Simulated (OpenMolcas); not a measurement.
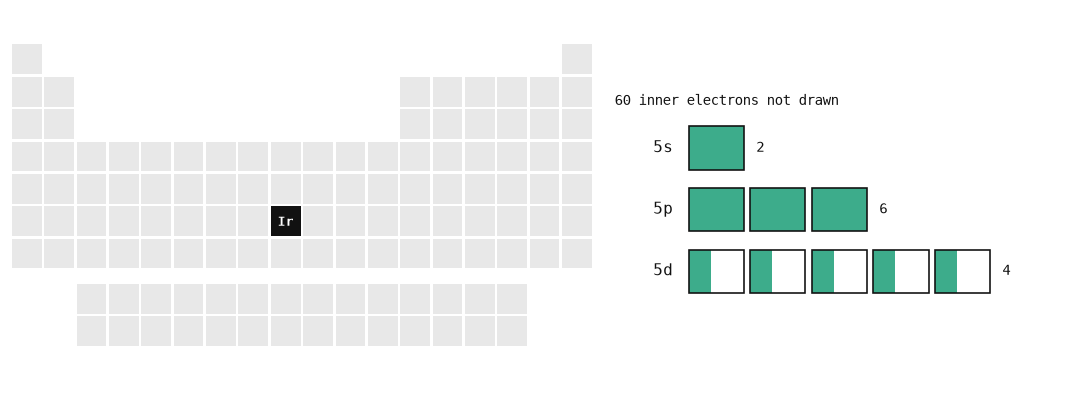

Left, the place of iridium in the periodic table; right, the outer shells of the leading configuration of the lowest level: a box for each of the 2l + 1 orbitals, shaded by the share of the shell that is filled, with the electron count at the right.

# Run report: Ir⁵⁺, multiconfigurational calculation (part 1 of 2)

- system: Ir⁵⁺.
- method: state-averaged CASSCF, active space 4 electrons in the shell 5d, basis ANO-R2, X2C scalar Hamiltonian, spin-orbit coupling by RASSI with atomic mean-field integrals (OpenMolcas)

The input:
```
&GATEWAY
Coord
1

Ir 0.0 0.0 0.0
Basis=ANO-R2
Group=XYZ
NoMove
AngMom=0.0 0.0 0.0
AMFI
&SEWARD
&RASSCF
FileOrb=start.orb
Symmetry=1
Spin=5
nActEl=4 0 0
Inactive=15 19
Ras2=5 0
CIRoot=5 5 1
SDav=5
CIMx=300
Iter=120 100
PrWF=0.3
OrbListing=Nothing
MaxOrb=0
Atom
>>> COPY $Project.JobIph JOB001
&RASSCF
FileOrb=start.orb
Symmetry=1
Spin=3
nActEl=4 0 0
Inactive=15 19
Ras2=5 0
CIRoot=45 45 1
SDav=45
CIMx=300
Iter=120 100
PrWF=0.3
OrbListing=Nothing
MaxOrb=0
Atom
CIOnly
>>> COPY $Project.JobIph JOB002
&RASSCF
FileOrb=start.orb
Symmetry=1
Spin=1
nActEl=4 0 0
Inactive=15 19
Ras2=5 0
CIRoot=50 50 1
SDav=50
CIMx=300
Iter=120 100
PrWF=0.3
OrbListing=Nothing
MaxOrb=0
Atom
CIOnly
>>> COPY $Project.JobIph JOB003
&RASSI
NrOfJobIphs=3 5 30 13
1 2 3 4 5
1 2 3 4 5 6 7 8 9 10 11 12 13 14 15 16 17 18 19 20 21 22 23 24 25 26 27
28 29 30
1 2 3 4 5 6 7 8 9 10 11 12 13
IphNames
JOB001
JOB002
JOB003
EJob
SpinOrbit
DIPRint=1.0
SOCoupling=1000.0
Subsets=2
MEES
Property=10
'ANGMOM' 1 'ANGMOM' 2 'ANGMOM' 3 'MLTPL  1' 1 'MLTPL  1' 2 'MLTPL  1' 3
'AMFI' 1 'AMFI' 2 'AMFI' 3 'MLTPL  2' 6
SOProperty=3
'ANGMOM' 1 'ANGMOM' 2 'ANGMOM' 3
```

The file start.orb holds starting orbitals from an earlier step. A driver script formed the levels outside the program, from RASSI's spin-orbit matrix and the active-space energies, averaged over the components of each term or state.

Launched with:
```bash
OMP_NUM_THREADS=1 MOLCAS_MEM=2252 MOLCAS_PROJECT=a pymolcas a.inp > a.log  # once for each step of the input, in one work folder
```

Log (extracts):
```
--- SEWARD ---
Basis set label: IR.ANO-R...8S6P5D3F1G.

      Electronic valence basis set:
      ------------------
      Associated Effective Charge  77.000000 au
      Associated Actual Charge     77.000000 au
      Nuclear Model: Finite nucleus - Gaussian distribution
        Gaussian exponent, Xi/bohr**(-2):  1.43981E+08

      Shell  nPrim  nBasis  Cartesian Spherical Contaminant
         s      25       8        X
         p      20       6        X
         d      15       5                 X
         f      10       3                 X
         g       4       1                 X
                  Relativistic X2C integrals
                  Atomic mean-field integrals
--- RASSCF ---
Wave function specifications:
      -----------------------------

      Number of closed shell electrons          68
      Number of electrons in active shells       4
      Max number of holes in RAS1 space          0
      Max nr of electrons in RAS3 space          0
      Number of inactive orbitals               34
      Number of active orbitals                  5
      Number of secondary orbitals              42
      Spin quantum number                      2.0
      State symmetry                             1
Orbital specifications:
      -----------------------

      Symmetry species                           1   2
                                                ag  au
      Frozen orbitals                            0   0
      Inactive orbitals                         15  19
      Active orbitals                            5   0
      RAS1 orbitals                              0   0
      RAS2 orbitals                              5   0
      RAS3 orbitals                              0   0
      Secondary orbitals                        22  20
      Deleted orbitals                           0   0
      Number of basis functions                 42  39
      Number of CSFs                             5
      Number of root(s) required                 5
      Iter CI   SX   CI       RASSCF       Energy    max ROT     max BLB   max BLB  Level Ln srch  Step   QN
          iter iter root      energy       change     param      element    value   shift minimum  type update
 Nr of preliminary CI iterations:   1
      Total energies have been shifted. Add               -17000.00 au
        1   1    7    0  -818.12819258    0.00E+00   2.22E-01*  17  20 2  5.13E-01*  0.00   0.00    SX    NO
        2   1    8    0  -818.63944376   -5.11E-01* -2.65E-02   14  37 2  1.91E-01*  0.00   0.00    SX    NO
        3   1    8    0  -818.66849382   -2.91E-02*  1.50E-02   15  38 2 -1.21E-01*  0.00   0.00    SX    NO
        4   1    8    0  -818.67661516   -8.12E-03*  1.13E-02   14  37 2  7.67E-02*  0.00   0.00    SX    NO
        5   1    7    0  -818.68003327   -3.42E-03*  4.40E-03   14  37 2 -5.19E-02*  0.00   0.60    LS   YES
        6   1    6    0  -818.68287479   -2.84E-03*  3.62E-04   13  29 2  1.49E-03*  0.00   1.03    QN   YES
        7   1    5    0  -818.68287782   -3.04E-06*  1.55E-05   15  22 1  1.11E-04*  0.00   1.00    QN   YES
        8   1    4    0  -818.68287783   -9.12E-09   2.74E-06   15  22 1  1.47E-05   0.00   1.03    QN   YES
      Convergence after  8 iterations
        9   1    4    0  -818.68287783   -1.49E-10   2.74E-06   19  22 2 -3.41E-07   0.00   1.03    QN   YES
      Natural orbitals and occupation numbers for root  1
      sym 1:   1.000000   1.000000   1.000000   1.000000  -0.000000
      Natural orbitals and occupation numbers for root  2
      sym 1:   1.000000   1.000000   0.000000   1.000000   1.000000
      Natural orbitals and occupation numbers for root  3
      sym 1:   1.000000  -0.000000   1.000000   1.000000   1.000000
::    RASSCF root number  1 Total energy: -17818.68287783
::    RASSCF root number  2 Total energy: -17818.68287783
::    RASSCF root number  3 Total energy: -17818.68287783
::    RASSCF root number  4 Total energy: -17818.68287783
::    RASSCF root number  5 Total energy: -17818.68287783
--- RASSCF ---
Wave function specifications:
      -----------------------------

      Number of closed shell electrons          68
      Number of electrons in active shells       4
      Max number of holes in RAS1 space          0
      Max nr of electrons in RAS3 space          0
      Number of inactive orbitals               34
      Number of active orbitals                  5
      Number of secondary orbitals              42
      Spin quantum number                      1.0
      State symmetry                             1
Orbital specifications:
      -----------------------

      Symmetry species                           1   2
                                                ag  au
      Frozen orbitals                            0   0
      Inactive orbitals                         15  19
      Active orbitals                            5   0
      RAS1 orbitals                              0   0
      RAS2 orbitals                              5   0
      RAS3 orbitals                              0   0
      Secondary orbitals                        22  20
      Deleted orbitals                           0   0
      Number of basis functions                 42  39
      Number of CSFs                            45
      Number of root(s) required                45
      Iter CI   SX   CI       RASSCF       Energy    max ROT     max BLB   max BLB  Level Ln srch  Step   QN
          iter iter root      energy       change     param      element    value   shift minimum  type update
 Nr of preliminary CI iterations:   1
        1   1    0    0-17818.54813488    0.00E+00   0.00E+00   17  25 1 -1.01E-02*  0.00   0.00    SX    NO
      Natural orbitals and occupation numbers for root  1
      sym 1:   0.841730   0.668775   1.136708   0.896883   0.455904
      Natural orbitals and occupation numbers for root  2
      sym 1:   0.865476   1.103713   0.487492   0.625608   0.917710
      Natural orbitals and occupation numbers for root  3
      sym 1:   0.426283   1.045396   0.687354   0.902366   0.938602
::    RASSCF root number  1 Total energy: -17818.59333164
::    RASSCF root number  2 Total energy: -17818.59333164
::    RASSCF root number  3 Total energy: -17818.59333164
::    RASSCF root number  4 Total energy: -17818.59333164
::    RASSCF root number  5 Total energy: -17818.59333164
::    RASSCF root number  6 Total energy: -17818.59333164
::    RASSCF root number  7 Total energy: -17818.59333164
::    RASSCF root number  8 Total energy: -17818.59333164
::    RASSCF root number  9 Total energy: -17818.59333164
::    RASSCF root number 10 Total energy: -17818.59333164
::    RASSCF root number 11 Total energy: -17818.59333164
::    RASSCF root number 12 Total energy: -17818.58164484
::    RASSCF root number 13 Total energy: -17818.58164484
::    RASSCF root number 14 Total energy: -17818.58164484
::    RASSCF root number 15 Total energy: -17818.57990611
::    RASSCF root number 16 Total energy: -17818.57990611
::    RASSCF root number 17 Total energy: -17818.57990611
::    RASSCF root number 18 Total energy: -17818.57990611
::    RASSCF root number 19 Total energy: -17818.57990611
::    RASSCF root number 20 Total energy: -17818.57990611
::    RASSCF root number 21 Total energy: -17818.57990611
::    RASSCF root number 22 Total energy: -17818.57170850
::    RASSCF root number 23 Total energy: -17818.57170850
::    RASSCF root number 24 Total energy: -17818.57170850
::    RASSCF root number 25 Total energy: -17818.57170850
::    RASSCF root number 26 Total energy: -17818.57170850
::    RASSCF root number 27 Total energy: -17818.57170850
::    RASSCF root number 28 Total energy: -17818.57170850
::    RASSCF root number 29 Total energy: -17818.57170850
::    RASSCF root number 30 Total energy: -17818.57170850
--- RASSCF ---
Wave function specifications:
      -----------------------------

      Number of closed shell electrons          68
      Number of electrons in active shells       4
      Max number of holes in RAS1 space          0
      Max nr of electrons in RAS3 space          0
      Number of inactive orbitals               34
      Number of active orbitals                  5
      Number of secondary orbitals              42
      Spin quantum number                      0.0
      State symmetry                             1
Orbital specifications:
      -----------------------

      Symmetry species                           1   2
                                                ag  au
      Frozen orbitals                            0   0
      Inactive orbitals                         15  19
      Active orbitals                            5   0
      RAS1 orbitals                              0   0
      RAS2 orbitals                              5   0
      RAS3 orbitals                              0   0
      Secondary orbitals                        22  20
      Deleted orbitals                           0   0
      Number of basis functions                 42  39
      Number of CSFs                            50
      Number of root(s) required                50
      Iter CI   SX   CI       RASSCF       Energy    max ROT     max BLB   max BLB  Level Ln srch  Step   QN
          iter iter root      energy       change     param      element    value   shift minimum  type update
 Nr of preliminary CI iterations:   1
        1   1    0    0-17818.48076340    0.00E+00   0.00E+00   17  25 1 -1.52E-02*  0.00   0.00    SX    NO
      Natural orbitals and occupation numbers for root  1
      sym 1:   0.880643   0.996997   0.603029   1.153594   0.365737
      Natural orbitals and occupation numbers for root  2
      sym 1:   0.629380   1.110429   0.934128   0.520341   0.805722
      Natural orbitals and occupation numbers for root  3
      sym 1:   0.991670   0.662335   0.893063   0.328878   1.124054
::    RASSCF root number  1 Total energy: -17818.54855855
::    RASSCF root number  2 Total energy: -17818.54855855
::    RASSCF root number  3 Total energy: -17818.54855855
::    RASSCF root number  4 Total energy: -17818.54855855
::    RASSCF root number  5 Total energy: -17818.54855855
::    RASSCF root number  6 Total energy: -17818.54855855
::    RASSCF root number  7 Total energy: -17818.54855855
::    RASSCF root number  8 Total energy: -17818.54855855
::    RASSCF root number  9 Total energy: -17818.54855855
::    RASSCF root number 10 Total energy: -17818.54855855
::    RASSCF root number 11 Total energy: -17818.54855855
::    RASSCF root number 12 Total energy: -17818.54855855
::    RASSCF root number 13 Total energy: -17818.54855855
::    RASSCF root number 14 Total energy: -17818.53994472
::    RASSCF root number 15 Total energy: -17818.53994472
::    RASSCF root number 16 Total energy: -17818.53994472
::    RASSCF root number 17 Total energy: -17818.53994472
::    RASSCF root number 18 Total energy: -17818.53994472
::    RASSCF root number 19 Total energy: -17818.53994472
::    RASSCF root number 20 Total energy: -17818.53994472
::    RASSCF root number 21 Total energy: -17818.53994472
::    RASSCF root number 22 Total energy: -17818.53994472
::    RASSCF root number 23 Total energy: -17818.51704926
::    RASSCF root number 24 Total energy: -17818.50822625
::    RASSCF root number 25 Total energy: -17818.50822625
::    RASSCF root number 26 Total energy: -17818.50822625
::    RASSCF root number 27 Total energy: -17818.50822625
::    RASSCF root number 28 Total energy: -17818.50822625
::    RASSCF root number 29 Total energy: -17818.48368912
::    RASSCF root number 30 Total energy: -17818.48368912
```

(Continued in part 2.) Outcome of the run: converged.

The OpenMolcas run behind this took 14 s on one thread of Arm Neoverse V1. The host was shared, so the time is rough.
